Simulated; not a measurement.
**Single-point calculation of Hf2S**

- system: Hf2S (6 atoms in the cell)
- method: DFT LDA, scalar-relativistic, plane waves, PAW, no spin polarisation

The structure derives from a Materials Project entry. Figures and captions count atoms from 1; the log counts them from 0 in places.

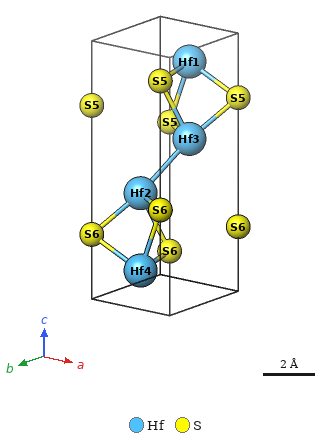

*The structure (ball-and-stick view of the cell of the calculation, seen at an oblique angle; atoms are numbered from 1 in the order of the input). An atom can appear more than once, as a periodic image.*

The input
```yaml
crystal:
  lattice:
    - [3.3742737662, 0.0, 0.0]
    - [-1.6871368831, 2.9222068008, 0.0]
    - [0.0, 0.0, 11.71740703]
  atoms:
    - { symbol: Hf, position: [0.66666667, 0.33333333, 0.89981164] }
    - { symbol: Hf, position: [0.33333333, 0.66666667, 0.39981164] }
    - { symbol: Hf, position: [0.66666667, 0.33333333, 0.60018836] }
    - { symbol: Hf, position: [0.33333333, 0.66666667, 0.10018836] }
    - { symbol: S, position: [0.0, 0.0, 0.75] }
    - { symbol: S, position: [0.0, 0.0, 0.25] }
basis:
  ecutwfc: 420
kpoints:
  mp_grid: { grid: [6, 6, 2] }
hamiltonian:
  xc: lda
scf:
  occupations: { method: gaussian, width: 0.1 }
output:
  forces: true
  stress: true
  eigenvalues: true
```

Hardware: 4 threads of Intel Xeon @ 2.50GHz (Skylake/Cascade Lake), 189 GiB of memory available, shared host.

Command:
```bash
dft run input.yaml --threads 4 --pin off --max-ram 12288MiB --backend cpu --events-out ev --progress --plain --runs-dir out
```

Output
```
Engine: dft, x86_64-unknown-linux-gnu
Pseudopotentials: kind: paw
Pseudopotential: Hf, paw, valence charge 26, recommended cutoff 420 eV (normal), Hf.paw
Pseudopotential: S, paw, valence charge 6, recommended cutoff 420 eV (normal), S.paw
Functional definition: SPW92
  exchange = slater_x
  correlation = pw_c
Crystal: 6 atoms, lattice volume = 115.537 Å³
Basis set: ecut = 420 eV, 2271 PW (Γ)
Bands: 70, of which v1, the nominal top of the filled ones, is band 58 counted from 1 (57 counted from 0)
Symmetry: 24 space group operations
Space group: P63/mmc (ITA 194), of the structure as read, at distance tolerance 4.9e-5 Å
k-points: 14 of 72
Non-local potential: Hf, projectors of the file, l = 0: 3, l = 1: 2, l = 2: 2, l = 3: 3
Non-local potential: S, projectors of the file, l = 0: 2, l = 1: 2, l = 2: 2
PAW form: soft (Blöchl's): semilocal exchange-correlation on the pseudo side does not see the compensation charge
PAW frozen core: Hf, regenerated for the run's functional, and the local potential with it (the file was generated under x = pbe(κ = 0.804, μ = 0.2195149727645171), c = pbe(β = 0.06672455060314922))
PAW frozen core: S, regenerated for the run's functional, and the local potential with it (the file was generated under x = pbe(κ = 0.804, μ = 0.2195149727645171), c = pbe(β = 0.06672455060314922))
PAW one-centre angular grid: Hf, 590 points (default); XC on 64 Gauss nodes
PAW one-centre angular grid: S, 110 points (default); XC on 64 Gauss nodes
Initial density: superposition of atomic densities (neutral atoms: chi_scale 0, normalization atom), corrected by the library's trained network
Initial wavefunctions: pseudopotential atomic-orbital guess
Functional: x = slater, c = lda
SCF iter   1: F=—  HF=-63653.196058 eV  |F-HF|=—  |Δ(HF+E_count)|=         —  Δρ=6.77e-3  dr2=7.24e-2  ethr=1.77e-3  ⟨swp⟩=5.1  Hψ=3152  notcnv=0  defer=2
preconditioner: auto → Kerker (q_TF=auto, 2.730 Å⁻¹)  [metal: Δε(μ)=0.076 eV  Ē_g=17.082 eV  σ=0.100 eV  W_gap=0.40  n_scr=52 (ndim 8)  ℏωp=35.9 eV  f_vac=0.000  D(μ)=2.86/eV (n_scr^D=6)]
SCF iter   2: F=—  HF=-63653.187822 eV  |F-HF|=—  |Δ(HF+E_count)|=   8.24e-3  Δρ=4.39e-3  dr2=3.40e-2  ethr=6.24e-5  ⟨swp⟩=1.5  Hψ=1254  notcnv=0  defer=3
SCF iter   3: F=—  HF=-63653.184586 eV  |F-HF|=—  |Δ(HF+E_count)|=   3.24e-3  Δρ=1.67e-3  dr2=7.02e-3  ethr=2.93e-5  ⟨swp⟩=2.0  Hψ=1448  notcnv=0  defer=3
SCF iter   4: F=—  HF=-63653.178738 eV  |F-HF|=—  |Δ(HF+E_count)|=   5.85e-3  Δρ=8.00e-4  dr2=7.72e-4  ethr=6.05e-6  ⟨swp⟩=2.0  Hψ=1621  notcnv=0  defer=3
SCF iter   5: F=—  HF=-63653.178688 eV  |F-HF|=—  |Δ(HF+E_count)|=   4.95e-5  Δρ=2.81e-4  dr2=9.09e-5  ethr=6.65e-7  ⟨swp⟩=2.0  Hψ=1715  notcnv=0  defer=3
SCF iter   6: F=—  HF=-63653.178636 eV  |F-HF|=—  |Δ(HF+E_count)|=   5.23e-5  Δρ=6.25e-5  dr2=7.33e-6  ethr=7.84e-8  ⟨swp⟩=2.0  Hψ=1713  notcnv=0  defer=3
SCF iter   7: F=—  HF=-63653.178636 eV  |F-HF|=—  |Δ(HF+E_count)|=   1.52e-7  Δρ=2.18e-5  dr2=8.72e-7  ethr=6.32e-9  ⟨swp⟩=2.0  Hψ=1713  notcnv=0  defer=3
SCF iter   8: F=-63653.178635 eV  HF=-63653.178636 eV  |F-HF|=2.06e-8  |Δ(HF+E_count)|=   3.90e-7  Δρ=5.89e-6  dr2=3.72e-8  ethr=8.62e-11  ⟨swp⟩=7.7  Hψ=4917  notcnv=0
SCF 1 converged in 8 iterations: F = -63653.178635 eV  dr2 = 3.72e-8
  greatest PAW one-centre occupation: 0.998 electrons in one spin orbital (limit 2), on the Hf atom at site 3 (counted from 0), in its partial waves of l = 3
```

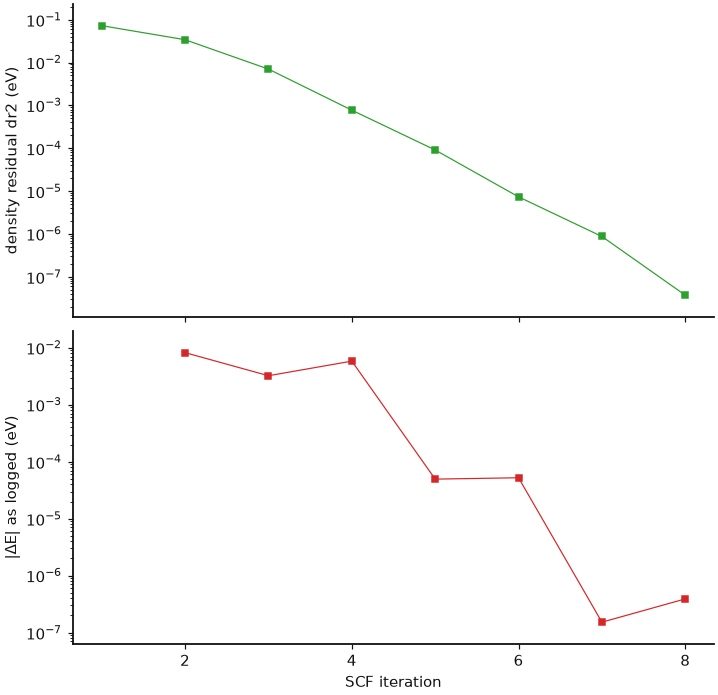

*Convergence of the self-consistent field: density residual dr2 and size of the energy change against the SCF iteration.*

The residual falls at every step.

```
SCF converged after 8 iterations
Free energy (F): -63653.178635 eV
Harris-Foulkes:  -63653.178636 eV  (|F-HF|=2.06e-8)
Internal energy: -63653.164655 eV  (E = F + TS)
E sigma→0 (E₀):  -63653.171645 eV
Entropy (-TS):   -0.013980 eV (-2.330 meV/atom)
Fermi energy:    18.056933 eV
--- Per-component energies (eV) ---
  E_band       = 40.305826
  E_kinetic    = 1914.374317
  E_local      = -22325.188062  (includes V_loc(G=0)·N_el)
  E_nonlocal   = -4873.937623
  E_hartree    = 10459.437448
  E_xc         = -1384.904254
  E_vxc        = -1244.755312  (∫ρ·V_xc dr)
  E_paw        = -27878.861454  (= ΣΔE_a)
  E_vpaw       = 5650.948250  (= ΣTr[D̂ρ^β])
  E_aug_tail   = -0.000003  (compensation charges beyond the density's cutoff)
  E_ewald      = -19574.220391
  E_core_change = 10.135365  (= ΣΔE_core)
  E_smearing   = -0.013980  (= −TS)
  E_closure    = 0.000000  (closes the sum)
  Σ components = -63653.178635   (vs F -63653.178635, Δ=0.00e0)
--- Forces (eV/Å), atoms counted from 1 ---
  atom   1  Hf    -0.00000000    -0.00000000    -0.22505095
  atom   2  Hf     0.00000000     0.00000000    -0.22505095
  atom   3  Hf    -0.00000000    -0.00000000     0.22505095
  atom   4  Hf     0.00000000     0.00000000     0.22505095
  atom   5  S     -0.00000000     0.00000000     0.00000000
  atom   6  S     -0.00000000     0.00000000     0.00000000
  max |Σ_I F_I| component: 1.02e-16 eV/Å
--- Stress (GPa, compression-positive) ---
       -6.068738       0.000000       0.000000
        0.000000      -6.068738       0.000000
        0.000000       0.000000      -7.080635
  P = ⅓ Tr σ = -6.4060 GPa (-64.060 kbar)
--- Band table (eV; the first three rows and the last of 14) ---
  k-point 0: bands = ["-44.0616", "-44.0586", "-44.0137", "-44.0106", "-13.1100", "-12.9934", "-12.6487", "-12.5794", "-12.5794", "-12.5702", "-12.5702", "-12.5209", "-12.4764", "-12.4764", "-12.4669", "-12.4669", "2.8219", "2.9452", "5.9168", "5.9171", "5.9171", "5.9282", "5.9285", "5.9285", "5.9286", "5.9286", "5.9340", "5.9340", "5.9406", "5.9425", "5.9539", "5.9588", "5.9619", "5.9625", "5.9625", "5.9627", "5.9627", "5.9665", "5.9683", "5.9683", "5.9758", "5.9758", "6.0003", "6.0004", "6.0042", "6.0043", "10.2932", "11.2383", "13.6127", "14.7253", "14.7253", "14.9248", "14.9248", "15.0991", "16.6538", "18.0014", "18.0988", "18.5247", "18.5247", "18.6184", "18.6184", "18.8829", "18.8829", "19.9649", "19.9649", "20.6682", "20.8972", "20.8973", "21.2552", "21.2552"]
  k-point 1: bands = ["-44.0602", "-44.0602", "-44.0121", "-44.0121", "-13.0595", "-13.0595", "-12.5770", "-12.5770", "-12.5750", "-12.5750", "-12.5750", "-12.5750", "-12.4714", "-12.4714", "-12.4714", "-12.4714", "2.8826", "2.8826", "5.9210", "5.9210", "5.9217", "5.9217", "5.9217", "5.9217", "5.9316", "5.9316", "5.9316", "5.9316", "5.9435", "5.9435", "5.9536", "5.9536", "5.9648", "5.9648", "5.9648", "5.9648", "5.9665", "5.9665", "5.9707", "5.9707", "5.9707", "5.9707", "6.0003", "6.0003", "6.0042", "6.0042", "10.6907", "10.6907", "14.4087", "14.4087", "14.8209", "14.8209", "14.8209", "14.8209", "17.0029", "17.0029", "18.4632", "18.4632", "18.4632", "18.4632", "19.5166", "19.5166", "19.6694", "19.6694", "19.6694", "19.6694", "20.6521", "20.6521", "20.6521", "20.6521"]
  k-point 2: bands = ["-44.0544", "-44.0514", "-44.0121", "-44.0091", "-13.0734", "-12.9667", "-12.7562", "-12.7001", "-12.6091", "-12.5994", "-12.5804", "-12.5517", "-12.5472", "-12.4891", "-12.4886", "-12.4791", "3.0864", "3.1612", "5.9185", "5.9189", "5.9236", "5.9259", "5.9301", "5.9302", "5.9331", "5.9347", "5.9355", "5.9396", "5.9469", "5.9511", "5.9545", "5.9595", "5.9595", "5.9604", "5.9616", "5.9624", "5.9665", "5.9670", "5.9691", "5.9699", "5.9742", "5.9784", "5.9920", "5.9925", "5.9946", "5.9952", "10.8663", "11.5870", "13.0746", "13.6064", "14.5167", "14.6526", "14.7117", "15.6465", "15.9858", "17.0507", "17.9794", "18.0476", "18.4185", "18.8811", "18.9572", "19.2642", "19.7479", "19.9029", "20.5576", "20.6230", "20.6519", "20.7432", "21.0267", "21.4312"]
  k-point 13: bands = ["-44.0178", "-44.0178", "-44.0150", "-44.0150", "-12.9393", "-12.9393", "-12.9014", "-12.9014", "-12.8770", "-12.8770", "-12.6805", "-12.6805", "-12.6094", "-12.6094", "-12.5652", "-12.5652", "4.0988", "4.0988", "5.9290", "5.9290", "5.9367", "5.9367", "5.9392", "5.9392", "5.9392", "5.9392", "5.9453", "5.9453", "5.9482", "5.9482", "5.9538", "5.9538", "5.9559", "5.9559", "5.9602", "5.9602", "5.9679", "5.9679", "5.9709", "5.9709", "5.9892", "5.9892", "5.9892", "5.9892", "6.0190", "6.0190", "11.7159", "11.7159", "11.8962", "11.8962", "12.6076", "12.6076", "16.4516", "16.4516", "16.8886", "16.8886", "17.3769", "17.3769", "18.2836", "18.2836", "20.2876", "20.2876", "20.8501", "20.8501", "21.3562", "21.3562", "22.0094", "22.0094", "22.2184", "22.2184"]
```

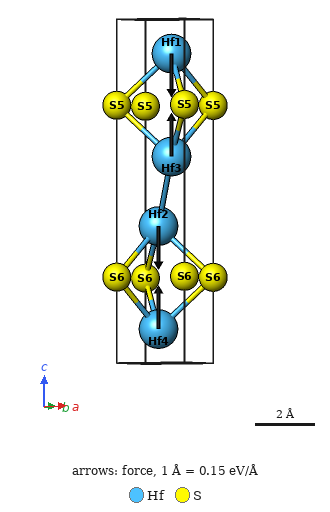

*Forces on the atoms as black arrows (ball-and-stick view of the cell of the calculation, seen at an oblique angle; atoms are numbered from 1 in the order of the input).*

The largest act on all 4 Hf atoms (0.23 eV/Å). The geometry is not a stationary point of this energy.

Results in brief

- outcome: converged
- space group (tolerance 0.01 Å): P6₃/mmc (194)
- electrons treated: 116
- free energy: −63653.1786 eV
- Fermi energy: 18.057 eV
- gap on the k-point mesh: none (metallic)
- pressure: −6.41 GPa
- largest force (length of the vector): 0.225 eV/Å
- wall time: 4.6 s (CPU time 14 s)
- peak memory: 0.54 GiB

Spin–orbit coupling is left out, which matters for Hf. The cell is under a tension of 6.4 GPa at this level, so it is not at its equilibrium volume.
